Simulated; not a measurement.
Single-point calculation of CH₂LiZn (charge +1)

CH₂LiZn, charge +1, computed with RKS B3LYP-D4/def2-TZVPP.

The geometry comes from this level: PBE0-D4/def2-TZVP.

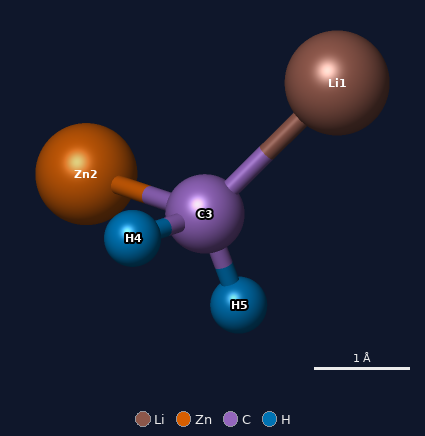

Fig. 1: The structure (ball-and-stick view, seen at a tilt; atoms are numbered from 1 in the order of the input). Sticks mark near contacts.

Input:
```yaml
crystal:
  periodic: [false, false, false]
  atoms:
    - {symbol: Li, position_ang: [1.041899, 1.695576, -0.726354]}
    - {symbol: Zn, position_ang: [0.345845, -0.607935, 1.706004]}
    - {symbol: C, position_ang: [0.010839, 0.072368, -0.098579]}
    - {symbol: H, position_ang: [0.183128, -0.879033, -0.628891]}
    - {symbol: H, position_ang: [-1.083129, 0.169015, 0.001277]}
basis:
  gaussian: {orbitals: def2-TZVPP}
total_charge: 1
hamiltonian: {xc: {name: B3LYP}, dispersion: d4}
```

Launch command:
```bash
dft run in.yaml --threads 2 --pin off --events-out ev --progress --plain --max-ram 4352MiB
```

Log:
```
Functional definition: B3LYP
  name "B3LYP"
  cite "Stephens, Devlin, Chabalowski & Frisch, J. Phys. Chem. 98, 11623 (1994) doi:10.1021/j100096a001"
  cite "Becke, Phys. Rev. A 38, 3098 (1988) doi:10.1103/PhysRevA.38.3098"
  cite "Lee, Yang & Parr, Phys. Rev. B 37, 785 (1988) doi:10.1103/PhysRevB.37.785"
  cite "Vosko, Wilk & Nusair, Can. J. Phys. 58, 1200 (1980) doi:10.1139/p80-159"
  parameter a0 = 0.2
  parameter ax = 0.72
  parameter ac = 0.81
  exchange = (1 - a0 - ax)*slater_x + ax*b88_x + a0*exact_x
  correlation = (1 - ac)*vwn_rpa_c + ac*lyp_c
1007 factors; their error is unknown
mean field evaluation 1: about -49658.0700 eV, gradient 1.1e2 eV
mean field evaluation 2: about -49512.2140 eV, gradient 1.9e2 eV
mean field evaluation 4: about -49686.7315 eV, gradient 3.2e1 eV
mean field evaluation 8: about -49688.5283 eV, gradient 3.7e-1 eV
mean field evaluation 16: about -49688.5912 eV, gradient 1.2e-4 eV
mean field -49688.59119870 eV, -1826.0220464155 hartree, gradient 2.2e-5 eV, S^2 0.000000; 0 other end points of the search recorded, 0 dependent functions left out
reference -49688.59143463 eV, -1826.0220550857 hartree; 20, 20 occupied and 122, 122 virtual orbitals, 1007 factors
Total energy: -49688.69250947 eV, -1826.0257695177 hartree
```

Summary:

```csv
quantity,value
outcome,converged
total energy,−49688.6925 eV
mean-field energy,−49688.5914 eV
dispersion energy,−0.1011 eV
SCF solution under orbital rotations,stable
hardware,"2 threads of Arm Neoverse V2, 95 GiB of memory available, shared host"
wall time,2.1 s (CPU time 4 s)
peak memory,0.27 GiB
```
